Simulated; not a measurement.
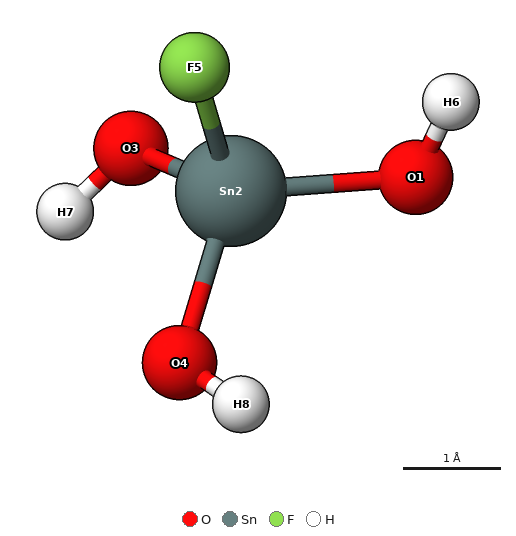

The starting structure (ball-and-stick view, seen at a tilt; atoms are numbered from 1 in the order of the input). Sticks mark near contacts.

## SnH3O3F: molecular dynamics (part 1 of 2)

System: SnH3O3F.
Method: RKS revPBE/def2-SVP.

The geometry comes from this level: PBE0-D4/def2-TZVP. Figures and captions count atoms from 1; the log counts them from 0 in places.

What the program printed:
```
Functional definition: revPBE
  name "revPBE"
  cite "Zhang & Yang, Phys. Rev. Lett. 80, 890 (1998) doi:10.1103/PhysRevLett.80.890"
  cite "Perdew, Burke & Ernzerhof, Phys. Rev. Lett. 77, 3865 (1996) doi:10.1103/PhysRevLett.77.3865"
  parameter kappa = 1.245
  parameter beta = 0.06672455060314922
  exchange = pbe_x(kappa = kappa, mu = beta*pi^2/3)
  correlation = pbe_c(beta = beta)
1042 factors; their error is unknown
mean field evaluation 1: about -14713.7389 eV, gradient 9.8e1 eV
mean field evaluation 2: about -14643.5951 eV, gradient 2.1e2 eV
mean field evaluation 4: about -14730.0423 eV, gradient 2.3e1 eV
mean field evaluation 8: about -14730.8751 eV, gradient 9.7e-2 eV
mean field evaluation 16: about -14730.8484 eV, gradient 8.9e-6 eV
mean field -14730.84842363 eV, -541.3486946408 hartree, gradient 8.9e-6 eV, S^2 0.000000; 0 other end points of the search recorded, 0 dependent functions left out
the calculation of the forces begins
reference -14730.84847320 eV, -541.3486964623 hartree; 29, 29 occupied and 68, 68 virtual orbitals, 1042 factors
md step     0: t =     0.00 fs  T =   262.5 K  F+E_penalty+E_count = -14730.84842363 eV  E_kin = 0.271446 eV  (27 SCF iters)
these checks for a lower state are left out or cut short: starts, cluster_reference, orbital_swaps, neighbouring_geometries, increment
1042 factors; their error is unknown
mean field -14730.83556853 eV, -541.3482222246 hartree, gradient 7.8e-6 eV, S^2 0.000000; 0 other end points of the search recorded, 0 dependent functions left out
[... from here on the field's lines of each further geometry are left out, up to the last ...]
md step     1: t =     0.50 fs  T =   251.2 K  F+E_penalty+E_count = -14730.83556853 eV  E_kin = 0.259713 eV  (29 SCF iters)
md step     2: t =     1.00 fs  T =   234.7 K  F+E_penalty+E_count = -14730.82345993 eV  E_kin = 0.242681 eV  (29 SCF iters)
md step     3: t =     1.50 fs  T =   236.5 K  F+E_penalty+E_count = -14730.82157634 eV  E_kin = 0.244535 eV  (29 SCF iters)
md step     4: t =     2.00 fs  T =   254.9 K  F+E_penalty+E_count = -14730.83432263 eV  E_kin = 0.263561 eV  (29 SCF iters)
md step     5: t =     2.50 fs  T =   285.5 K  F+E_penalty+E_count = -14730.85579366 eV  E_kin = 0.295210 eV  (29 SCF iters)
md step     6: t =     3.00 fs  T =   297.6 K  F+E_penalty+E_count = -14730.87701461 eV  E_kin = 0.307719 eV  (28 SCF iters)
md step     7: t =     3.50 fs  T =   295.5 K  F+E_penalty+E_count = -14730.89099835 eV  E_kin = 0.305561 eV  (28 SCF iters)
md step     8: t =     4.00 fs  T =   297.6 K  F+E_penalty+E_count = -14730.89369686 eV  E_kin = 0.307691 eV  (29 SCF iters)
md step     9: t =     4.50 fs  T =   298.5 K  F+E_penalty+E_count = -14730.88718173 eV  E_kin = 0.308715 eV  (28 SCF iters)
md step    10: t =     5.00 fs  T =   278.5 K  F+E_penalty+E_count = -14730.87720752 eV  E_kin = 0.288015 eV  (28 SCF iters)
md step    11: t =     5.50 fs  T =   259.9 K  F+E_penalty+E_count = -14730.87051770 eV  E_kin = 0.268774 eV  (28 SCF iters)
md step    12: t =     6.00 fs  T =   255.3 K  F+E_penalty+E_count = -14730.87065665 eV  E_kin = 0.264010 eV  (28 SCF iters)
md step    13: t =     6.50 fs  T =   260.2 K  F+E_penalty+E_count = -14730.87848679 eV  E_kin = 0.269087 eV  (28 SCF iters)
md step    14: t =     7.00 fs  T =   264.5 K  F+E_penalty+E_count = -14730.89133374 eV  E_kin = 0.273467 eV  (28 SCF iters)
md step    15: t =     7.50 fs  T =   285.6 K  F+E_penalty+E_count = -14730.90304671 eV  E_kin = 0.295318 eV  (28 SCF iters)
md step    16: t =     8.00 fs  T =   313.0 K  F+E_penalty+E_count = -14730.91316137 eV  E_kin = 0.323687 eV  (28 SCF iters)
md step    17: t =     8.50 fs  T =   315.3 K  F+E_penalty+E_count = -14730.92061079 eV  E_kin = 0.326079 eV  (28 SCF iters)
md step    18: t =     9.00 fs  T =   329.4 K  F+E_penalty+E_count = -14730.92205335 eV  E_kin = 0.340606 eV  (28 SCF iters)
md step    19: t =     9.50 fs  T =   335.2 K  F+E_penalty+E_count = -14730.91713282 eV  E_kin = 0.346666 eV  (29 SCF iters)
the calculation of the forces begins
reference -14730.90755955 eV, -541.3508678457 hartree; 29, 29 occupied and 68, 68 virtual orbitals, 1042 factors
1042 factors; their error is unknown
mean field evaluation 192: about -14730.9075 eV, gradient 5.5e-2 eV
mean field -14730.90750987 eV, -541.3508660200 hartree, gradient 1.0e-5 eV, S^2 0.000000; 1 other end points of the search recorded, 0 dependent functions left out
the calculation of the forces begins
reference -14730.90755955 eV, -541.3508678457 hartree; 29, 29 occupied and 68, 68 virtual orbitals, 1042 factors
md step    20: t =    10.00 fs  T =   331.5 K  F+E_penalty+E_count = -14730.90750987 eV  E_kin = 0.342751 eV  (29 SCF iters)
```

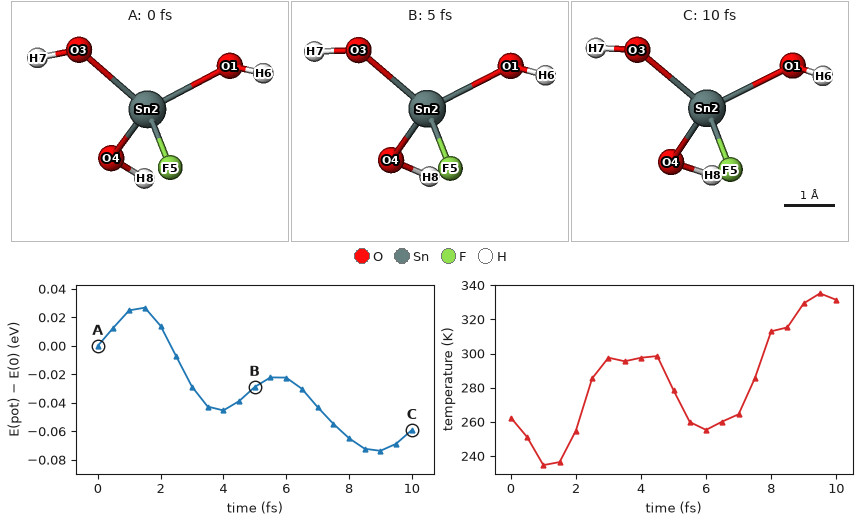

Frames of the molecular dynamics (ball-and-stick, seen at a tilt) above the curves, on which the letters mark them. The trajectory kept here has 21 frames over 10 fs. The temperature starts at 262 K, ranges from 235 to 335 K and averages 293 K over the second half. The potential energy ends 0.059 eV below its first value. After an unweighted best fit of the last frame on the first, the root-mean-square displacement is 0.10 Å, and H7 has moved furthest (0.17 Å).

```
Total energy: -14730.90755955 eV, -541.3508678457 hartree
Atom 0 at    -1.318193     1.113064     0.820460 Å, force     0.332377    -1.593160     1.244868 eV/Å
Atom 1 at     0.123989     0.111941    -0.116721 Å, force    -0.352559    -0.749140    -0.393090 eV/Å
Atom 2 at     1.896563     0.202894     0.679333 Å, force     0.462844     1.367496     0.163522 eV/Å
Atom 3 at    -0.369136    -1.827073    -0.358682 Å, force     0.209400     0.374066     0.140852 eV/Å
Atom 4 at     0.197900     0.940320    -1.885314 Å, force     0.040064     0.189525    -0.127221 eV/Å
Atom 5 at    -1.499399     1.879227     0.306163 Å, force    -0.460265     1.772051    -1.121973 eV/Å
Atom 6 at     2.337995    -0.601457     0.945908 Å, force     0.177700    -1.042486     0.156420 eV/Å
Atom 7 at    -1.338701    -1.768606    -0.418180 Å, force    -0.409562    -0.318352    -0.063378 eV/Å
Dipole moment:    -0.169121    -0.082872     0.199689 e Å
```

Trajectory as extended XYZ (Å, eV, eV/Å), 21 frames, from step=0 to step=20:
```
8
Properties=species:S:1:pos:R:3:forces:R:3 step=0 time_fs=0.0 energy=-14730.84842 temperature=262.5
O    -1.2417    1.1294    0.7977   -0.8743   0.1103   1.1388
Sn    0.1146    0.1093   -0.1304   -0.0984  -0.0879   0.0375
O     1.8553    0.1947    0.6944    1.0292   0.7927   0.5855
O    -0.3513   -1.7631   -0.2771    0.4528  -1.3244   0.0100
F     0.2145    0.9255   -1.8524    0.0923   0.6232  -1.3209
H    -1.4631    1.9404    0.3301   -0.1316   0.6428  -0.3986
H     2.2555   -0.6754    0.7843    0.2860  -0.6961   0.0502
H    -1.2917   -1.9177   -0.4023   -0.7559  -0.0607  -0.1024
8
Properties=species:S:1:pos:R:3:forces:R:3 step=1 time_fs=0.5 energy=-14730.83557 temperature=251.2
O    -1.2443    1.1284    0.7975   -0.6612  -0.5553   1.4871
Sn    0.1152    0.1098   -0.1296   -0.1288  -0.1698   0.0041
O     1.8554    0.1941    0.6924    1.0250   0.8991   0.5893
O    -0.3523   -1.7654   -0.2813    0.5194  -1.2292   0.0175
F     0.2138    0.9259   -1.8531    0.0904   0.6115  -1.2783
H    -1.4624    1.9270    0.3350   -0.3201   1.2981  -0.7670
H     2.2644   -0.6686    0.7950    0.2950  -0.7740   0.0521
H    -1.2943   -1.9095   -0.3985   -0.8197  -0.0806  -0.1049
8
Properties=species:S:1:pos:R:3:forces:R:3 step=2 time_fs=1.0 energy=-14730.82346 temperature=234.7
O    -1.2469    1.1276    0.7975   -0.4864  -1.0894   1.7669
Sn    0.1157    0.1102   -0.1286   -0.1655  -0.2499  -0.0352
O     1.8554    0.1937    0.6906    1.0921   0.8662   0.6119
O    -0.3530   -1.7681   -0.2855    0.4498  -1.1563   0.0087
F     0.2129    0.9265   -1.8537    0.0886   0.5986  -1.2338
H    -1.4626    1.9165    0.3382   -0.4705   1.8202  -1.0651
H     2.2746   -0.6640    0.8054    0.2373  -0.7122   0.0369
H    -1.2990   -1.9022   -0.3953   -0.7453  -0.0771  -0.0904
8
Properties=species:S:1:pos:R:3:forces:R:3 step=3 time_fs=1.5 energy=-14730.82158 temperature=236.5
O    -1.2495    1.1265    0.7978   -0.3903  -1.3425   1.8928
Sn    0.1163    0.1105   -0.1277   -0.2045  -0.3256  -0.0771
O     1.8555    0.1936    0.6890    1.2019   0.7485   0.6475
O    -0.3536   -1.7710   -0.2897    0.2952  -1.0936  -0.0068
F     0.2118    0.9273   -1.8544    0.0871   0.5846  -1.1884
H    -1.4650    1.9104    0.3386   -0.5416   2.0579  -1.2070
H     2.2850   -0.6606    0.8160    0.1362  -0.5667   0.0076
H    -1.3050   -1.8953   -0.3933   -0.5841  -0.0625  -0.0685
8
Properties=species:S:1:pos:R:3:forces:R:3 step=4 time_fs=2.0 energy=-14730.83432 temperature=254.9
O    -1.2523    1.1252    0.7981   -0.3957  -1.2463   1.8234
Sn    0.1168    0.1108   -0.1268   -0.2329  -0.3898  -0.1230
O     1.8558    0.1938    0.6878    1.3123   0.6190   0.6838
O    -0.3542   -1.7739   -0.2940    0.0626  -1.0407  -0.0274
F     0.2104    0.9281   -1.8553    0.0861   0.5682  -1.1391
H    -1.4700    1.9096    0.3365   -0.5124   1.9432  -1.1493
H     2.2956   -0.6571    0.8272    0.0261  -0.4106  -0.0270
H    -1.3125   -1.8875   -0.3925   -0.3461  -0.0430  -0.0416
8
Properties=species:S:1:pos:R:3:forces:R:3 step=5 time_fs=2.5 energy=-14730.85579 temperature=285.5
O    -1.2552    1.1237    0.7986   -0.4798  -0.8860   1.6053
Sn    0.1173    0.1111   -0.1258   -0.2517  -0.4464  -0.1753
O     1.8565    0.1940    0.6866    1.4540   0.4243   0.7324
O    -0.3547   -1.7770   -0.2983   -0.2108  -0.9865  -0.0485
F     0.2091    0.9291   -1.8564    0.0848   0.5483  -1.0831
H    -1.4770    1.9126    0.3321   -0.4061   1.5626  -0.9395
H     2.3066   -0.6552    0.8385   -0.1221  -0.1901  -0.0776
H    -1.3208   -1.8791   -0.3921   -0.0684  -0.0262  -0.0138
8
Properties=species:S:1:pos:R:3:forces:R:3 step=6 time_fs=3.0 energy=-14730.87702 temperature=297.6
O    -1.2580    1.1221    0.7995   -0.6161  -0.3549   1.2878
Sn    0.1177    0.1113   -0.1248   -0.2625  -0.5011  -0.2275
O     1.8577    0.1944    0.6856    1.6079   0.1931   0.7879
O    -0.3553   -1.7803   -0.3027   -0.4480  -0.9175  -0.0626
F     0.2078    0.9300   -1.8577    0.0831   0.5266  -1.0239
H    -1.4856    1.9180    0.3250   -0.2474   1.0102  -0.6296
H     2.3172   -0.6547    0.8496   -0.2913   0.0642  -0.1398
H    -1.3285   -1.8705   -0.3921    0.1743  -0.0206   0.0077
8
Properties=species:S:1:pos:R:3:forces:R:3 step=7 time_fs=3.5 energy=-14730.89100 temperature=295.5
O    -1.2608    1.1206    0.8007   -0.7788   0.2511   0.9180
Sn    0.1182    0.1115   -0.1240   -0.2599  -0.5467  -0.2715
O     1.8596    0.1950    0.6848    1.7237   0.0016   0.8315
O    -0.3560   -1.7836   -0.3070   -0.6543  -0.8425  -0.0718
F     0.2064    0.9308   -1.8592    0.0812   0.5042  -0.9639
H    -1.4943    1.9255    0.3161   -0.0609   0.3815  -0.2688
H     2.3266   -0.6541    0.8603   -0.4369   0.2748  -0.1979
H    -1.3354   -1.8618   -0.3931    0.3858  -0.0240   0.0244
8
Properties=species:S:1:pos:R:3:forces:R:3 step=8 time_fs=4.0 energy=-14730.89370 temperature=297.6
O    -1.2637    1.1190    0.8022   -0.9387   0.8409   0.5470
Sn    0.1185    0.1117   -0.1231   -0.2536  -0.5870  -0.3130
O     1.8618    0.1957    0.6838    1.8196  -0.1675   0.8701
O    -0.3567   -1.7869   -0.3113   -0.8007  -0.7569  -0.0739
F     0.2052    0.9317   -1.8608    0.0788   0.4808  -0.9018
H    -1.5016    1.9346    0.3070    0.1247  -0.2323   0.0909
H     2.3350   -0.6535    0.8700   -0.5672   0.4599  -0.2536
H    -1.3410   -1.8531   -0.3942    0.5371  -0.0380   0.0344
```

Run time: a run of the calculation behind this (8 atoms in its input) needed 29 s (wall time) on 4 threads of Arm Neoverse N1. Launch command: `dft run in.yaml --threads 4 --pin off --events-out ev --progress --plain --max-ram 10444MiB`. The host was shared, and the program was a development build.
